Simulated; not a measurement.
**Run report: Ta, geometry relaxation**

- system: Ta (Im-3m, 1 atom in the cell)
- method: DFT LDA, scalar-relativistic, plane waves, PAW, no spin polarisation

The structure derives from an entry of the Crystallography Open Database. It belongs to a series of runs on one base structure; here: relaxed at 22 GPa. Figures and captions count atoms from 1; the log counts them from 0 in places.

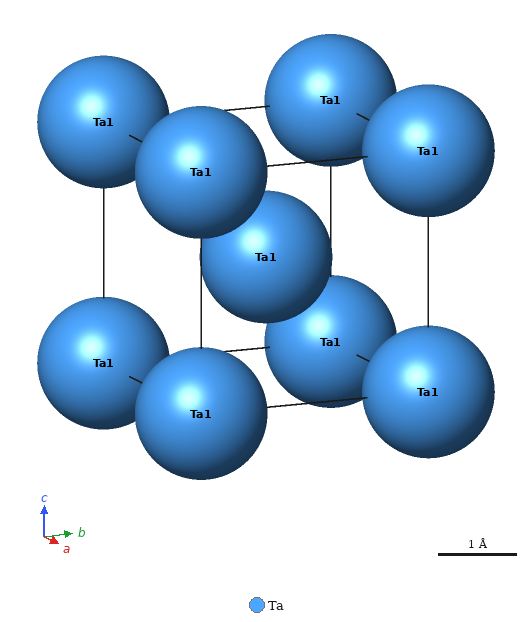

**Figure 1.** The input geometry (spheres-only view of the cell 2 times as large as that of the calculation, set on its symmetry axes, seen slightly off an axis; atoms are numbered from 1 in the order of the input).

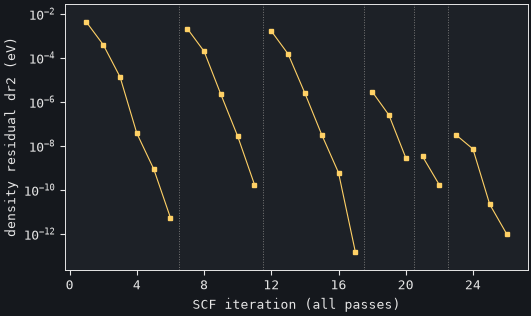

**Figure 2.** Convergence of the self-consistent field: density residual dr2 against the SCF iteration. The dotted lines part the SCF passes of the relaxation: geometry steps, rejected trials and re-solves on a re-selected basis. The 6 passes take 2 to 6 iterations each, 26 in all.

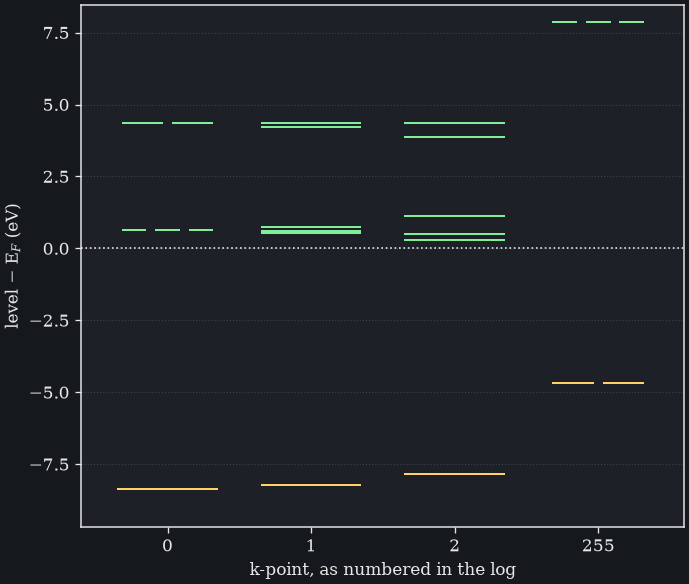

**Figure 3.** Kohn–Sham levels near the Fermi level (dotted) at the few k-points that the log prints; levels within 0.02 eV of each other stand side by side. The system is metallic on the full mesh.

These pictures come from the run below.

**Input file**
```yaml
crystal:
  lattice:
    - [-1.6027559546, 1.6027559546, 1.6027559546]
    - [1.6027559546, -1.6027559546, 1.6027559546]
    - [1.6027559546, 1.6027559546, -1.6027559546]
  atoms:
    - { symbol: Ta, position: [0.0, 0.0, 0.0] }
basis:
  ecutwfc: 420
kpoints:
  mp_grid: { grid: [20, 20, 20] }
hamiltonian:
  xc: lda
scf:
  occupations: { method: fermi_dirac, width: 0.15 }
output:
  forces: true
  stress: true
  eigenvalues: true
relax:
  adjacent_minimum: "off"
  f_tol: 0.001
  max_steps: 60
  cell: { stress_tol: 0.02, p_target: 22.0 }
```

Run as:
```bash
dft run input.yaml --threads 1 --pin off --max-ram 3072MiB --backend cpu --events-out ev --progress --plain --runs-dir out
```

**Log**
```
Engine: dft, x86_64-unknown-linux-gnu
Pseudopotentials: kind: paw
Pseudopotential: Ta, paw, valence charge 13, recommended cutoff 420 eV (normal), Ta.paw
Functional definition: SPW92
  exchange = slater_x
  correlation = pw_c
Crystal: 1 atoms, lattice volume = 16.469 Å³
Basis set: ecut = 420 eV, 321 PW (Γ)
Bands: 11, of which v1, the nominal top of the filled ones, is band 7 counted from 1 (6 counted from 0)
Symmetry: 48 space group operations
Space group: Im-3m (ITA 229), of the structure as read, at distance tolerance 2.5e-5 Å
k-points: 256 of 8000
Non-local potential: Ta, projectors of the file, l = 0: 3, l = 1: 2, l = 2: 2, l = 3: 1
PAW form: soft (Blöchl's): semilocal exchange-correlation on the pseudo side does not see the compensation charge
PAW frozen core: Ta, regenerated for the run's functional, and the local potential with it (the file was generated under x = pbe(κ = 0.804, μ = 0.2195149727645171), c = pbe(β = 0.06672455060314922))
PAW one-centre angular grid: Ta, 590 points (default); XC on 64 Gauss nodes
Initial density: superposition of atomic densities (neutral atoms: chi_scale 0, normalization atom), corrected by the library's trained network
Initial wavefunctions: pseudopotential atomic-orbital guess
Functional: x = slater, c = lda
SCF iter   1: F=—  HF=-9682.632998 eV  |F-HF|=—  |Δ(HF+E_count)|=         —  Δρ=5.77e-3  dr2=4.26e-3  ethr=1.77e-3  ⟨swp⟩=5.2  Hψ=15627  notcnv=0
preconditioner: auto → none  [metal: Δε(μ)=0.005 eV  Ē_g=9.045 eV  σ=0.150 eV  W_gap=0.01  n_scr=0 (ndim 8)  ℏωp=20.5 eV  f_vac=0.000  D(μ)=1.21/eV (n_scr^D=12)]
SCF iter   2: F=—  HF=-9682.631333 eV  |F-HF|=—  |Δ(HF+E_count)|=   1.66e-3  Δρ=2.29e-3  dr2=4.02e-4  ethr=3.28e-5  ⟨swp⟩=1.3  Hψ=5107  notcnv=0
SCF iter   3: F=—  HF=-9682.631277 eV  |F-HF|=—  |Δ(HF+E_count)|=   5.62e-5  Δρ=5.22e-4  dr2=1.38e-5  ethr=3.09e-6  ⟨swp⟩=1.8  Hψ=3202  notcnv=0
SCF iter   4: F=—  HF=-9682.631277 eV  |F-HF|=—  |Δ(HF+E_count)|=   4.50e-7  Δρ=2.76e-5  dr2=3.74e-8  ethr=1.06e-7  ⟨swp⟩=1.3  Hψ=2936  notcnv=0
iter 5 did not close the SCF: its close was put off for the readings that it lacked (scf_convergence_deferred on its scf_iter line)
SCF iter   5: F=-9682.631277 eV  HF=-9682.631277 eV  |F-HF|=7.17e-10  |Δ(HF+E_count)|=   3.81e-9  Δρ=3.43e-6  dr2=9.13e-10  ethr=2.87e-10  ⟨swp⟩=2.3  Hψ=4588  notcnv=0
SCF iter   6: F=-9682.631277 eV  HF=-9682.631277 eV  |F-HF|=5.46e-12  |Δ(HF+E_count)|=  4.20e-10  Δρ=2.64e-7  dr2=5.45e-12  ethr=7.02e-12  ⟨swp⟩=1.4  Hψ=8501  notcnv=0
SCF 1 converged in 6 iterations: F = -9682.631277 eV  dr2 = 5.45e-12
  greatest PAW one-centre occupation: 1.000 electrons in one spin orbital (limit 2), on the Ta atom at site 0 (counted from 0), in its partial waves of l = 0
relax step   1: F+E_penalty+E_count = -9682.63127745 eV  Δ(F+E_penalty+E_count) = +0.000e0 eV  max|allowed force component| = 0.000e0 eV/Å  Δτ_max = 0.0000 Å  P = +10.984 GPa  Ω = 16.469 Å³  (6 SCF iters, dr2 threshold 1.00e-7 eV, accepted)
Crystal: 1 atoms, lattice volume = 14.176 Å³
Basis set: ecut = 420 eV, 249 PW (Γ)
Initial density: handed on by an earlier stage of this run
Initial wavefunctions: those handed on with the density
iter 1 solved again at ethr=1.68e-5 eV; its pass at ethr=3.10e-3 eV (dr2=2.18e-3 eV) is discarded
SCF iter   1: F=—  HF=-9682.152529 eV  |F-HF|=—  |Δ(HF+E_count)|=         —  Δρ=4.84e-3  dr2=2.18e-3  ethr=1.68e-5  ⟨swp⟩=1.1  Hψ=21967  notcnv=0
preconditioner: auto → none  [metal: Δε(μ)=0.022 eV  Ē_g=10.447 eV  σ=0.150 eV  W_gap=0.04  n_scr=0 (ndim 8)  ℏωp=22.1 eV  f_vac=0.000  D(μ)=1.01/eV (n_scr^D=12)]
SCF iter   2: F=—  HF=-9682.154256 eV  |F-HF|=—  |Δ(HF+E_count)|=   1.73e-3  Δρ=1.83e-3  dr2=2.02e-4  ethr=1.68e-5  ⟨swp⟩=2.2  Hψ=3652  notcnv=0
SCF iter   3: F=—  HF=-9682.155045 eV  |F-HF|=—  |Δ(HF+E_count)|=   7.89e-4  Δρ=2.26e-4  dr2=2.22e-6  ethr=1.55e-6  ⟨swp⟩=2.0  Hψ=3453  notcnv=0
SCF iter   4: F=—  HF=-9682.155073 eV  |F-HF|=—  |Δ(HF+E_count)|=   2.83e-5  Δρ=2.30e-5  dr2=2.78e-8  ethr=7.69e-10  ⟨swp⟩=7.2  Hψ=15214  notcnv=0
SCF iter   5: F=-9682.155073 eV  HF=-9682.155073 eV  |F-HF|=1.04e-10  |Δ(HF+E_count)|=   1.02e-9  Δρ=1.16e-6  dr2=1.77e-10  ethr=2.14e-10  ⟨swp⟩=2.1  Hψ=8810  notcnv=0
SCF 2 converged in 5 iterations: F = -9682.155073 eV  dr2 = 1.77e-10
relax step   2: F+E_penalty+E_count = -9682.15507316 eV  Δ(F+E_penalty+E_count) = +4.762e-1 eV  max|allowed force component| = 0.000e0 eV/Å  Δτ_max = 0.0000 Å  P = +61.051 GPa  Ω = 14.176 Å³  energy of the carried Pulay correction = +7.454e-4 eV  (5 SCF iters, dr2 threshold 1.00e-7 eV, rejected (line search))
Crystal: 1 atoms, lattice volume = 15.903 Å³
iter 1 solved again at ethr=1.33e-5 eV; its pass at ethr=3.10e-3 eV (dr2=1.73e-3 eV) is discarded
SCF iter   1: F=—  HF=-9682.574802 eV  |F-HF|=—  |Δ(HF+E_count)|=         —  Δρ=3.84e-3  dr2=1.68e-3  ethr=1.33e-5  ⟨swp⟩=1.2  Hψ=21995  notcnv=0
preconditioner: auto → none  [metal: Δε(μ)=0.004 eV  Ē_g=9.388 eV  σ=0.150 eV  W_gap=0.01  n_scr=0 (ndim 8)  ℏωp=20.8 eV  f_vac=0.000  D(μ)=1.16/eV (n_scr^D=12)]
SCF iter   2: F=—  HF=-9682.575753 eV  |F-HF|=—  |Δ(HF+E_count)|=   9.51e-4  Δρ=1.45e-3  dr2=1.53e-4  ethr=1.29e-5  ⟨swp⟩=2.1  Hψ=3542  notcnv=0
SCF iter   3: F=—  HF=-9682.576229 eV  |F-HF|=—  |Δ(HF+E_count)|=   4.76e-4  Δρ=2.02e-4  dr2=2.51e-6  ethr=1.17e-6  ⟨swp⟩=2.0  Hψ=3418  notcnv=0
SCF iter   4: F=—  HF=-9682.576251 eV  |F-HF|=—  |Δ(HF+E_count)|=   2.20e-5  Δρ=2.10e-5  dr2=3.28e-8  ethr=1.93e-8  ⟨swp⟩=2.0  Hψ=3757  notcnv=0
SCF iter   5: F=—  HF=-9682.576250 eV  |F-HF|=—  |Δ(HF+E_count)|=   1.36e-7  Δρ=2.05e-6  dr2=6.13e-10  ethr=2.52e-10  ⟨swp⟩=2.1  Hψ=3927  notcnv=0
SCF iter   6: F=-9682.576250 eV  HF=-9682.576250 eV  |F-HF|=7.28e-12  |Δ(HF+E_count)|=  2.71e-10  Δρ=7.43e-8  dr2=1.57e-13  ethr=1.00e-12  ⟨swp⟩=4.4  Hψ=13318  notcnv=0
SCF 3 converged in 6 iterations: F = -9682.576250 eV  dr2 = 1.57e-13
relax step   3: F+E_penalty+E_count = -9682.57625050 eV  Δ(F+E_penalty+E_count) = +5.503e-2 eV  max|allowed force component| = 0.000e0 eV/Å  Δτ_max = 0.0000 Å  P = +20.525 GPa  Ω = 15.903 Å³  energy of the carried Pulay correction = +1.741e-4 eV  (6 SCF iters, accepted)
Crystal: 1 atoms, lattice volume = 15.819 Å³
iter 1 solved again at ethr=4.95e-8 eV; its pass at ethr=3.10e-3 eV (dr2=6.44e-6 eV) is discarded
SCF iter   1: F=—  HF=-9682.565103 eV  |F-HF|=—  |Δ(HF+E_count)|=         —  Δρ=1.64e-4  dr2=2.98e-6  ethr=4.95e-8  ⟨swp⟩=2.6  Hψ=19335  notcnv=0
preconditioner: auto → none  [metal: Δε(μ)=0.016 eV  Ē_g=9.421 eV  σ=0.150 eV  W_gap=0.03  n_scr=0 (ndim 8)  ℏωp=20.9 eV  f_vac=0.000  D(μ)=1.16/eV (n_scr^D=12)]
SCF iter   2: F=—  HF=-9682.565105 eV  |F-HF|=—  |Δ(HF+E_count)|=   1.64e-6  Δρ=6.12e-5  dr2=2.56e-7  ethr=2.29e-8  ⟨swp⟩=2.4  Hψ=3778  notcnv=0
SCF iter   3: F=-9682.565106 eV  HF=-9682.565106 eV  |F-HF|=3.60e-8  |Δ(HF+E_count)|=   8.59e-7  Δρ=8.46e-6  dr2=2.95e-9  ethr=7.69e-10  ⟨swp⟩=5.4  Hψ=12449  notcnv=0
SCF 4 converged in 3 iterations: F = -9682.565106 eV  dr2 = 2.95e-9
relax step   4: F+E_penalty+E_count = -9682.56510586 eV  Δ(F+E_penalty+E_count) = +1.114e-2 eV  max|allowed force component| = 0.000e0 eV/Å  Δτ_max = 0.0000 Å  P = +22.074 GPa  Ω = 15.819 Å³  energy of the carried Pulay correction = +2.005e-4 eV  (3 SCF iters, dr2 threshold 1.00e-7 eV, accepted)
Crystal: 1 atoms, lattice volume = 15.823 Å³
iter 1 solved again at ethr=8.32e-11 eV; its pass at ethr=3.10e-3 eV (dr2=1.08e-8 eV) is discarded
SCF iter   1: F=—  HF=-9682.565651 eV  |F-HF|=—  |Δ(HF+E_count)|=         —  Δρ=5.36e-6  dr2=3.37e-9  ethr=8.32e-11  ⟨swp⟩=3.0  Hψ=19732  notcnv=0
preconditioner: auto → none  [metal: Δε(μ)=0.015 eV  Ē_g=9.420 eV  σ=0.150 eV  W_gap=0.02  n_scr=0 (ndim 8)  ℏωp=20.9 eV  f_vac=0.000  D(μ)=1.16/eV (n_scr^D=12)]
SCF iter   2: F=-9682.565651 eV  HF=-9682.565651 eV  |F-HF|=2.38e-9  |Δ(HF+E_count)|=   5.46e-9  Δρ=1.86e-6  dr2=1.71e-10  ethr=2.59e-11  ⟨swp⟩=3.9  Hψ=7849  notcnv=0
SCF 5 converged in 2 iterations: F = -9682.565651 eV  dr2 = 1.71e-10
relax step   5: F+E_penalty+E_count = -9682.56565066 eV  Δ(F+E_penalty+E_count) = -5.448e-4 eV  max|allowed force component| = 0.000e0 eV/Å  Δτ_max = 0.0000 Å  P = +21.999 GPa  Ω = 15.823 Å³  energy of the carried Pulay correction = +1.992e-4 eV  (2 SCF iters, dr2 threshold 1.35e-8 eV, accepted)
Initial wavefunctions: pseudopotential atomic-orbital guess (no wavefunctions were taken with the density)
iter 1 solved again at ethr=2.72e-8 eV; its pass at ethr=3.10e-3 eV (dr2=3.53e-6 eV) is discarded
SCF iter   1: F=—  HF=-9682.565478 eV  |F-HF|=—  |Δ(HF+E_count)|=         —  Δρ=4.61e-5  dr2=3.18e-8  ethr=2.72e-8  ⟨swp⟩=3.1  Hψ=23898  notcnv=0
SCF iter   2: F=—  HF=-9682.565478 eV  |F-HF|=—  |Δ(HF+E_count)|=   1.66e-7  Δρ=2.27e-5  dr2=7.31e-9  ethr=2.44e-10  ⟨swp⟩=1.5  Hψ=3052  notcnv=0
SCF iter   3: F=—  HF=-9682.565478 eV  |F-HF|=—  |Δ(HF+E_count)|=   2.84e-9  Δρ=6.63e-7  dr2=2.23e-11  ethr=5.63e-11  ⟨swp⟩=2.0  Hψ=4320  notcnv=0
SCF iter   4: F=-9682.565478 eV  HF=-9682.565478 eV  |F-HF|=1.82e-12  |Δ(HF+E_count)|=  5.46e-12  Δρ=1.42e-7  dr2=1.03e-12  ethr=1.00e-12  ⟨swp⟩=6.2  Hψ=12085  notcnv=0
SCF 6 converged in 4 iterations: F = -9682.565478 eV  dr2 = 1.03e-12
relax step   6: F+E_penalty+E_count = -9682.56547825 eV  Δ(F+E_penalty+E_count) = +1.724e-4 eV  max|allowed force component| = 0.000e0 eV/Å  Δτ_max = 0.0000 Å  P = +21.985 GPa  Ω = 15.823 Å³  stress off target by 1.54e-2 GPa  SCF on the basis re-selected at this cell (its energy is not comparable with the rows above)  (4 SCF iters)
basis re-selected at this cell: Δ(F+E_penalty+E_count) = +1.724e-4 eV, ΔP = -0.014 GPa vs the last step (what re-selecting the basis moved, of the pressure what is left beyond the Pulay correction that the steps carried, after the strain that the cell walked since its last selection, with what the two solves' SCF thresholds leave and, on support functions, any second-order correction that the steps lacked; it is no measure of the basis error at this ecutwfc). This SCF's stress stands 1.54e-2 GPa from its target on what of the cell is left free (relax.cell.stress_tol is 2.00e-2 GPa) and its largest allowed force component is 0.00e0 eV/Å (relax.f_tol is 1.00e-3 eV/Å): within both
SCF converged after 4 iterations
Free energy (F): -9682.565478 eV
Harris-Foulkes:  -9682.565478 eV  (|F-HF|=1.82e-12)
Internal energy: -9682.480718 eV  (E = F + TS)
E sigma→0 (E₀):  -9682.523098 eV
Entropy (-TS):   -0.084760 eV (-84.760 meV/atom)
Fermi energy:    21.221501 eV
--- Per-component energies (eV) ---
  E_band       = -69.050829
  E_kinetic    = 371.679192
  E_local      = -479.058805  (includes V_loc(G=0)·N_el)
  E_nonlocal   = 22.355153
  E_hartree    = 170.858728
  E_xc         = -218.710724
  E_vxc        = -206.461284  (∫ρ·V_xc dr)
  E_paw        = -8149.912490  (= ΣΔE_a)
  E_vpaw       = -119.282706  (= ΣTr[D̂ρ^β])
  E_aug_tail   = 0.000143  (compensation charges beyond the density's cutoff)
  E_ewald      = -1399.950818
  E_core_change = 0.258903  (= ΣΔE_core)
  E_smearing   = -0.084760  (= −TS)
  E_closure    = 0.000000  (closes the sum)
  Σ components = -9682.565478   (vs F -9682.565478, Δ=0.00e0)
--- Forces (eV/Å), atoms counted from 1 ---
  atom   1  Ta     0.00000000     0.00000000     0.00000000
  max |Σ_I F_I| component: 1.09e-31 eV/Å
--- Stress (GPa, compression-positive) ---
       21.984623       0.000000       0.000000
        0.000000      21.984623      -0.000000
       -0.000000       0.000000      21.984623
  P = ⅓ Tr σ = 21.9846 GPa (219.846 kbar)
--- Band table (eV; the first three rows and the last of 256) ---
  k-point 0: bands = ["-45.5890", "-11.3045", "-11.3045", "-11.3045", "12.8618", "21.8438", "21.8438", "21.8438", "25.5800", "25.5800", "36.4146"]
  k-point 1: bands = ["-45.5841", "-11.3534", "-11.3190", "-11.3049", "12.9943", "21.7559", "21.8215", "21.9743", "25.4257", "25.5785", "36.5390"]
  k-point 2: bands = ["-45.5697", "-11.4938", "-11.3610", "-11.3061", "13.3779", "21.5112", "21.7300", "22.3625", "25.0881", "25.5810", "36.8749"]
  k-point 255: bands = ["-45.2361", "-12.5257", "-12.5257", "-12.5257", "16.5384", "16.5384", "29.0925", "29.0925", "29.0925", "31.1307", "31.1307"]
--- Relaxed structure (5 steps of the walk, 4 accepted, 1 SCFs on fresh bases) ---
  F+E_penalty+E_count = -9682.56547825 eV   max|allowed force component| = 0.000e0 eV/Å   (the final SCF, on the basis selected at the relaxed cell)
  cell:  # Å, volume = 15.8229 Å³
    - [-1.5815235019064537, 1.5815235019064537, 1.5815235019064537]
    - [1.5815235019064537, -1.5815235019064537, 1.5815235019064537]
    - [1.5815235019064537, 1.5815235019064537, -1.5815235019064537]
  atoms:
    - { symbol: Ta, position: [0.0, 0.0, 0.0] }
```

**Trajectory as extended XYZ (Å, eV, eV/Å), 6 frames, from step=1 to step=6**
```
1
Lattice="-1.6028 1.6028 1.6028 1.6028 -1.6028 1.6028 1.6028 1.6028 -1.6028" Properties=species:S:1:pos:R:3:forces:R:3 step=1 energy=-9682.63128 pressure_GPa=10.98
Ta    0.0000    0.0000    0.0000    0.0000   0.0000   0.0000
1
Lattice="-1.5246 1.5246 1.5246 1.5246 -1.5246 1.5246 1.5246 1.5246 -1.5246" Properties=species:S:1:pos:R:3:forces:R:3 step=2 energy=-9682.15507 pressure_GPa=61.05 accepted=F
Ta    0.0000    0.0000    0.0000    0.0000   0.0000   0.0000
1
Lattice="-1.5842 1.5842 1.5842 1.5842 -1.5842 1.5842 1.5842 1.5842 -1.5842" Properties=species:S:1:pos:R:3:forces:R:3 step=3 energy=-9682.57625 pressure_GPa=20.52
Ta    0.0000    0.0000    0.0000    0.0000   0.0000   0.0000
1
Lattice="-1.5814 1.5814 1.5814 1.5814 -1.5814 1.5814 1.5814 1.5814 -1.5814" Properties=species:S:1:pos:R:3:forces:R:3 step=4 energy=-9682.56511 pressure_GPa=22.07
Ta    0.0000    0.0000    0.0000    0.0000   0.0000   0.0000
1
Lattice="-1.5815 1.5815 1.5815 1.5815 -1.5815 1.5815 1.5815 1.5815 -1.5815" Properties=species:S:1:pos:R:3:forces:R:3 step=5 energy=-9682.56565 pressure_GPa=22.00
Ta    0.0000    0.0000    0.0000    0.0000   0.0000   0.0000
1
Lattice="-1.5815 1.5815 1.5815 1.5815 -1.5815 1.5815 1.5815 1.5815 -1.5815" Properties=species:S:1:pos:R:3:forces:R:3 step=6 energy=-9682.56548 pressure_GPa=21.98
Ta    0.0000    0.0000    0.0000    0.0000   0.0000   0.0000
```

**Results in brief**

| quantity | value |
| --- | --- |
| outcome | converged |
| space group (tolerance 0.01 Å) | Im-3m (229) |
| electrons treated | 13 |
| free energy | −9682.5655 eV |
| Fermi energy | 21.222 eV |
| gap on the k-point mesh | none (metallic) |
| pressure | 21.98 GPa |
| final volume | 15.82 Å³ |
| largest force (length of the vector) at the end | under 0.001 eV/Å |
| final cell | a = 2.739 Å, b = 2.739 Å, c = 2.739 Å, α = 109.47°, β = 109.47°, γ = 109.47° |
| hardware | 1 thread of Intel Xeon (Sapphire Rapids), 32 GiB of memory available, shared host |
| wall time | 16 s |
| peak memory | 0.4 GiB |

**Remarks**

Results for this metal are sensitive to the k-point mesh. Spin–orbit coupling is left out, which matters for Ta. The cell was relaxed to the target pressure of the input; what is minimised is then the enthalpy E + pV.
